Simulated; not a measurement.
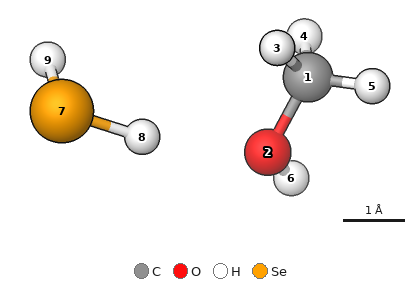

The structure (ball-and-stick view, seen at a tilt; atoms are numbered from 1 in the order of the input). Bond lengths as drawn: C–H 1.09 to 1.10 Å, C–O 1.41 Å, H–O 0.96 Å and H–Se 1.47 Å.

**CH₆OSe: single-point calculation**

- system: CH₆OSe, SMILES CO.[SeH2]
- method: RHF-MP2, frozen core/def2-QZVPPD

The geometry is a complex of two molecules. The geometry comes from this level: PBE0-D4/def2-TZVP.

Input file
```yaml
crystal:
  periodic: [false, false, false]
  atoms:
    - {symbol: C, position_ang: [-0.344083, 0.219948, -1.258428]}
    - {symbol: O, position_ang: [0.715603, -0.492727, -0.652667]}
    - {symbol: H, position_ang: [-0.422860, 1.174079, -0.737137]}
    - {symbol: H, position_ang: [-1.302241, -0.303295, -1.163092]}
    - {symbol: H, position_ang: [-0.149194, 0.417688, -2.318371]}
    - {symbol: H, position_ang: [0.776050, -1.363171, -1.051673]}
    - {symbol: Se, position_ang: [0.613641, 0.568267, 2.745339]}
    - {symbol: H, position_ang: [0.736453, -0.051061, 1.413461]}
    - {symbol: H, position_ang: [-0.623270, -0.169827, 3.022466]}
basis:
  gaussian: {orbitals: "def2-QZVPPD.json"}
correlation: {method: mp2}
```

Machine: 4 threads of AMD EPYC, 15 GiB of memory available, shared host.

Command:
```bash
dft run in.yaml --threads 4 --pin off --events-out ev --progress --plain --max-ram 9574MiB
```

Output
```
Functional definition: HF
  name "HF"
  cite "Fock, Z. Phys. 61, 126 (1930) doi:10.1007/BF01340294"
  parent pbe
  exchange = exact_x
  correlation = 0
2520 factors; integrals over basis functions are off by at most 9.8e-4 eV
mean field evaluation 1: about -68465.7191 eV, gradient 3.1e1 eV
mean field evaluation 2: about -68465.7718 eV, gradient 3.1e1 eV
mean field evaluation 4: about -68467.9839 eV, gradient 3.5e0 eV
mean field evaluation 8: about -68468.0257 eV, gradient 2.5e-1 eV
mean field -68468.02604249 eV, -2516.1535477667 hartree, gradient 2.9e-6 eV, S^2 0.000000; 0 other end points of the search recorded, 0 dependent functions left out
11 core orbitals not correlated: weight in the atoms' cores, before any rotation towards them, 1.000 or more for the frozen orbitals, at most 0.000 for the correlated occupied ones
reference -68468.02604249 eV, -2516.1535477667 hartree; 16, 16 occupied and 398, 398 virtual orbitals, 2520 factors
second order -28.71885510 eV of doubles, -0.00000000 eV of singles
Total energy: -68496.74489759 eV, -2517.2089462254 hartree
```

Summary

| quantity | value |
| --- | --- |
| outcome | converged |
| total energy | −68496.7449 eV |
| mean-field energy | −68468.0260 eV |
| SCF solution under orbital rotations | stable |
| wall time | 6.5 s (CPU time 24 s) |
| peak memory | 2.2 GiB |
